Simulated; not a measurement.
Bi₂Te₃: single-point calculation

Bi₂Te₃ (R-3m, 5 atoms in the cell), computed with DFT r2SCAN, scalar-relativistic, plane waves, PAW, no spin polarisation.

The structure derives from a Materials Project entry. It belongs to a series of runs on one base structure; here: band edges sought over the zone.

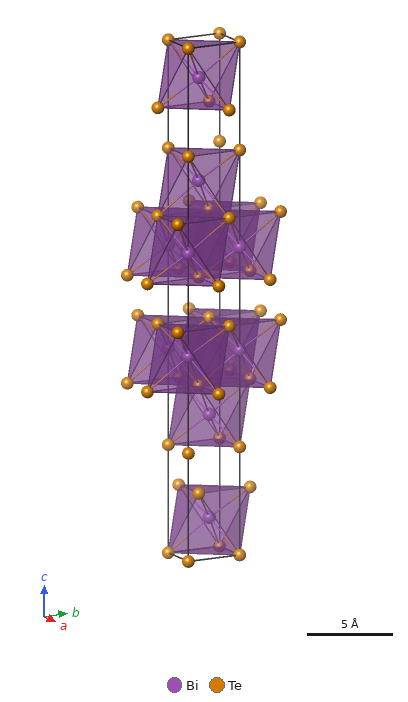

Fig. 1: The structure (polyhedral view of the cell 3 times as large as that of the calculation, set on its symmetry axes, seen slightly off an axis; polyhedra are completed across the faces of the cell). An atom can appear more than once, as a periodic image.

Input file
```yaml
crystal:
  lattice:
    - [2.1699639112, 1.2528292483, 10.1535472953]
    - [-2.1699639112, 1.2528292483, 10.1535472953]
    - [0.0, -2.5056584965, 10.1535472953]
  atoms:
    - { symbol: Bi, position: [0.6004017826, 0.6004017826, 0.6004017826] }
    - { symbol: Bi, position: [0.3995982174, 0.3995982174, 0.3995982174] }
    - { symbol: Te, position: [0.7893514798, 0.7893514798, 0.7893514798] }
    - { symbol: Te, position: [0.0, 0.0, 0.0] }
    - { symbol: Te, position: [0.2106485202, 0.2106485202, 0.2106485202] }
basis:
  ecutwfc: 500
kpoints:
  mp_grid: { grid: [6, 6, 6] }
  band_path: { path: [VBM, CBM], npoints: 2 }
hamiltonian:
  xc: r2scan
scf:
  occupations: { method: gaussian, width: 0.02 }
output:
  forces: true
  stress: true
  eigenvalues: true
checkpoint:
  read: start.run
  write: ck
  compress: false
  write_wavefunctions: false
  write_every: 100000
```

Launch command:
```bash
dft run input.yaml --threads 1 --pin off --max-ram 2560MiB --backend cpu --events-out ev --progress --plain --runs-dir out
```

What the program printed
```
basis.fft_grid_basis auto: the FFT boxes are laid along the combinations [[1, 0, -1], [0, 1, -1], [0, 0, 1]] of the cell's own vectors, 4.340, 4.340 and 10.458 Å long. The dense box has 32×32×80 points. Along the cell's own vectors, as sized, it would have 80×80×80, 6.25 times as many. Of the 12 symmetry operations that the crystal satisfies within crystal.symmetry.tolerance (time reversal apart; of a slab, those that keep its plane) the dense box along the cell's own vectors carries 12, and the one as laid loses 8 of those. basis.fft_grid_basis: typed keeps the cell's own vectors: state it where this run's energies or levels are differenced outside the engine with another run's, or held beside a run that keeps those vectors.
Engine: dft, aarch64-unknown-linux-gnu
Pseudopotentials: kind: paw
Pseudopotential: Bi, paw, valence charge 15, recommended cutoff 500 eV (meta_gga), Bi.paw
Pseudopotential: Te, paw, valence charge 16, recommended cutoff 500 eV (meta_gga), Te.paw
Functional definition: r2SCAN
  parameter k0 = 0.174
  parameter k1 = 0.065
  parameter a1 = 4.9479
  exchange = r2scan_x(k0 = k0, k1 = k1, a1 = a1)
  correlation = r2scan_c
Crystal: 5 atoms, lattice volume = 165.620 Å³
Basis set: ecut = 500 eV, 4165 PW (Γ), FFT grids on a1−a3, a2−a3, a3, exchange–correlation on 128×128×320 points (64 copies of the dense FFT grid, shifted against one another)
Bands: 47, of which v1, the nominal top of the filled ones, is band 39 counted from 1 (38 counted from 0)
Symmetry: 12 space group operations
Space group: R-3m (ITA 166), of the structure as read, at distance tolerance 5.5e-5 Å
k-points: 32 of 216
Non-local potential: Bi, projectors of the file, l = 0: 2, l = 1: 2, l = 2: 2, l = 3: 2
Non-local potential: Te, projectors of the file, l = 0: 2, l = 1: 2, l = 2: 2, l = 3: 2
PAW form: soft (Blöchl's): semilocal exchange-correlation on the pseudo side does not see the compensation charge
PAW frozen core: Bi, regenerated for the run's functional (the file was generated under x = pbe(κ = 0.804, μ = 0.2195149727645171), c = pbe(β = 0.06672455060314922))
PAW frozen core: Te, regenerated for the run's functional (the file was generated under x = pbe(κ = 0.804, μ = 0.2195149727645171), c = pbe(β = 0.06672455060314922))
PAW one-centre angular grid: Bi, 590 points (default); XC on 160 Gauss nodes
PAW one-centre angular grid: Te, 590 points (default); XC on 160 Gauss nodes
Initial density: read from a saved state, or passed on in memory by an earlier SCF of this step, an earlier step, the calling program or the single point that the run made first
Stability of the state it starts from, as read at its close in the unpolarized treatment: not read negative (Ritz values of 1 − χ₀K, real part plus size of imaginary part, from 0.99 to 1.1, by its mixing steps under the symmetry group of the SCF that read it)
Initial wavefunctions: pseudopotential atomic-orbital guess
Functional: x = r2scan, c = r2scan; τ floored in thin density (d = 2e-4 eV/Å³)
iter 1 solved again at ethr=2.32e-7 eV; its pass at ethr=3.10e-3 eV (dr2=1.81e-4 eV) is discarded
SCF iter   1: F=—  HF=-45807.810236 eV  |F-HF|=—  |Δ(HF+E_count)|=         —  Δρ=2.07e-6  dr2=3.89e-9  dr2_τ=2.09e-10  ethr=2.32e-7  ⟨swp⟩=4.1  Hψ=11103  notcnv=0
eigensolver tolerance schedule: the retry pair's looser diagonalisation over-reported the residual by 46428.42 of it (diagonalisation noise at an unbounded share of the residual, at the tolerance the schedule requests for it); recorded, not acted on — ethr = c·dr2/N_el stays at c = 1.0e-1
preconditioner: auto → Resta (q_TF=auto, 2.407 Å⁻¹)  ε∞=3.9  [insulator: Δε(μ)=0.554 eV  Ē_g=9.014 eV  σ=0.020 eV  W_gap=1.00  n_scr=42 (ndim 8)  ℏωp=15.3 eV  f_vac=0.016  D(μ)=0.00/eV (n_scr^D=0)  ε∞_Penn≈3.9]
SCF iter   2: F=—  HF=-45807.810295 eV  |F-HF|=—  |Δ(HF+E_count)|=   5.89e-5  Δρ=1.20e-6  dr2=1.63e-9  dr2_τ=2.67e-10  ethr=4.99e-12  ⟨swp⟩=8.9  Hψ=8481  notcnv=0
SCF iter   3: F=-45807.810295 eV  HF=-45807.810295 eV  |F-HF|=6.48e-10  |Δ(HF+E_count)|=  7.57e-10  Δρ=7.39e-7  dr2=5.31e-10  dr2_τ=3.79e-11  ethr=2.09e-12  ⟨swp⟩=1.0  Hψ=4409  notcnv=0
SCF 1 converged in 3 iterations: F = -45807.810295 eV  dr2 = 5.31e-10
  greatest PAW one-centre occupation: 0.997 electrons in one spin orbital (limit 2), on the Te atom at site 4 (counted from 0), in its partial waves of l = 2
NSCF: frozen V_eff on 32 k-points
NSCF: frozen V_eff on 32 k-points
NSCF: frozen V_eff on 32 k-points
NSCF: frozen V_eff on 32 k-points
NSCF: frozen V_eff on 21 k-points
NSCF: frozen V_eff on 29 k-points
NSCF: frozen V_eff on 32 k-points
NSCF: frozen V_eff on 6 k-points
NSCF: frozen V_eff on 9 k-points
NSCF: frozen V_eff on 13 k-points
NSCF: frozen V_eff on 10 k-points
NSCF: frozen V_eff on 7 k-points
NSCF: frozen V_eff on 3 k-points
SCF converged after 3 iterations
Free energy (F): -45807.810295 eV
Harris-Foulkes:  -45807.810295 eV  (|F-HF|=6.48e-10)
Internal energy: -45807.810295 eV  (E = F + TS)
E sigma→0 (E₀):  -45807.810295 eV
Fermi energy:    9.861706 eV
--- Per-component energies (eV) ---
  E_band       = -1026.620468
  E_kinetic    = 1143.551575
  E_local      = -6813.970704  (includes V_loc(G=0)·N_el)
  E_nonlocal   = 194.520009
  E_hartree    = 3411.348021
  E_xc         = -629.232606
  E_vxc        = -650.180920  (∫ρ·V_xc dr)
  E_paw        = -35435.894446  (= ΣΔE_a)
  E_vpaw       = -1765.116335  (= ΣTr[D̂ρ^β])
  E_aug_tail   = -0.000672  (compensation charges beyond the density's cutoff)
  E_vtau       = 41.880944  (kinetic-family band-sum trace: ∫τ·v_τ [+ j·A + Jᵃ·Aᵃ] dr)
  E_ewald      = -7680.737134
  E_core_change = 2.605661  (= ΣΔE_core)
  E_smearing   = -0.000000  (= −TS)
  E_closure    = 0.000000  (closes the sum)
  Σ components = -45807.810295   (vs F -45807.810295, Δ=0.00e0)
--- Forces (eV/Å), atoms counted from 1 ---
  atom   1  Bi    -0.00000000     0.00000000     0.00127625
  atom   2  Bi     0.00000000    -0.00000000    -0.00127625
  atom   3  Te    -0.00000000     0.00000000     0.00202178
  atom   4  Te     0.00000000    -0.00000000     0.00000000
  atom   5  Te     0.00000000    -0.00000000    -0.00202178
  max |Σ_I F_I| component: 3.47e-18 eV/Å
--- Stress (GPa, compression-positive) ---
        2.986539       0.000000       0.000000
        0.000000       2.986539      -0.000000
        0.000000      -0.000000       2.985201
  P = ⅓ Tr σ = 2.9861 GPa (29.861 kbar)
--- Band table (eV; the first three rows and the last of 32) ---
  k-point 0: bands = ["-28.0665", "-28.0665", "-28.0605", "-28.0605", "-28.0550", "-28.0550", "-28.0549", "-28.0549", "-28.0543", "-28.0527", "-27.9068", "-27.9019", "-27.9019", "-27.8679", "-27.8679", "-14.5561", "-14.5561", "-14.5537", "-14.5537", "-14.5427", "-14.5412", "-14.5383", "-14.5383", "-14.5367", "-14.5367", "-4.5569", "-3.7948", "-2.4179", "0.3542", "0.9573", "7.1573", "7.3437", "7.5919", "7.5919", "7.6685", "7.6685", "8.5249", "8.5249", "9.5847", "10.1387", "10.3021", "10.3021", "11.7130", "11.8121", "11.8121", "14.7288", "15.3975"]
  k-point 1: bands = ["-28.0663", "-28.0662", "-28.0607", "-28.0600", "-28.0559", "-28.0556", "-28.0546", "-28.0542", "-28.0539", "-28.0523", "-27.9066", "-27.9020", "-27.9019", "-27.8679", "-27.8675", "-14.5595", "-14.5567", "-14.5533", "-14.5509", "-14.5414", "-14.5396", "-14.5390", "-14.5377", "-14.5374", "-14.5358", "-4.2904", "-3.5645", "-2.2292", "0.1220", "0.7124", "5.9873", "6.0654", "6.7898", "6.8733", "7.5645", "8.1115", "8.3230", "8.4835", "8.9120", "10.9061", "11.0914", "11.1602", "11.7795", "11.8681", "12.7404", "14.0428", "14.9496"]
  k-point 2: bands = ["-28.0660", "-28.0654", "-28.0616", "-28.0593", "-28.0569", "-28.0557", "-28.0547", "-28.0537", "-28.0530", "-28.0518", "-27.9062", "-27.9023", "-27.9020", "-27.8678", "-27.8667", "-14.5673", "-14.5637", "-14.5503", "-14.5471", "-14.5439", "-14.5415", "-14.5345", "-14.5336", "-14.5324", "-14.5324", "-3.5203", "-2.9663", "-1.7793", "-0.7694", "0.0253", "4.5556", "5.5922", "5.8104", "6.2773", "6.7190", "6.8875", "8.0193", "8.4438", "8.8900", "10.6197", "10.9702", "11.5909", "12.5357", "12.9231", "13.4010", "14.0546", "15.1486"]
  k-point 31: bands = ["-28.0665", "-28.0665", "-28.0605", "-28.0605", "-28.0551", "-28.0551", "-28.0549", "-28.0549", "-28.0543", "-28.0527", "-27.9068", "-27.9019", "-27.9019", "-27.8679", "-27.8679", "-14.5561", "-14.5561", "-14.5537", "-14.5537", "-14.5426", "-14.5413", "-14.5383", "-14.5383", "-14.5367", "-14.5367", "-4.4186", "-4.0910", "-1.9457", "-0.5390", "1.6648", "6.4467", "7.4834", "7.4834", "7.9408", "7.9408", "8.0511", "8.2574", "8.2574", "9.2175", "10.5296", "10.7558", "10.7558", "11.3621", "11.3621", "11.5502", "14.6353", "15.5150"]
```

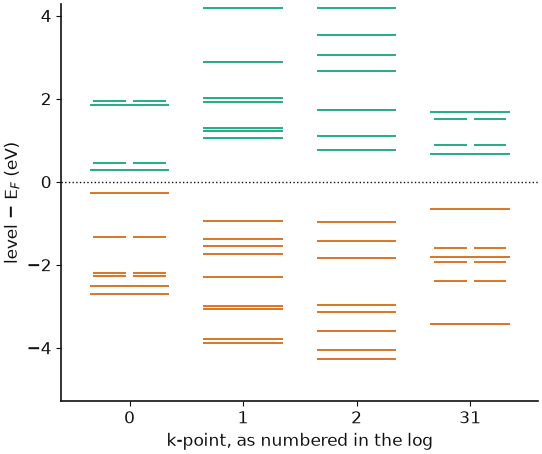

Fig. 2: Kohn–Sham levels near the Fermi level (dotted) at the few k-points that the log prints; levels within 0.02 eV of each other stand side by side. Among these points the highest filled and lowest empty levels are 0.55 eV apart, which is the gap on the mesh.

Summary

- outcome: converged
- space group (tolerance 0.01 Å): R-3m (166)
- electrons treated: 78
- free energy: −45807.8103 eV
- Fermi energy: 9.862 eV
- gap on the k-point mesh: 0.55 eV
- gap on the band path: 0.55 eV
- pressure: 2.99 GPa
- largest force (length of the vector): 0.002 eV/Å
- hardware: 1 thread of Arm Neoverse N1, 24 GiB of memory available, shared host
- wall time: 2.9 min
- peak memory: 0.85 GiB

Notes

Spin–orbit coupling is left out, which matters for Bi.
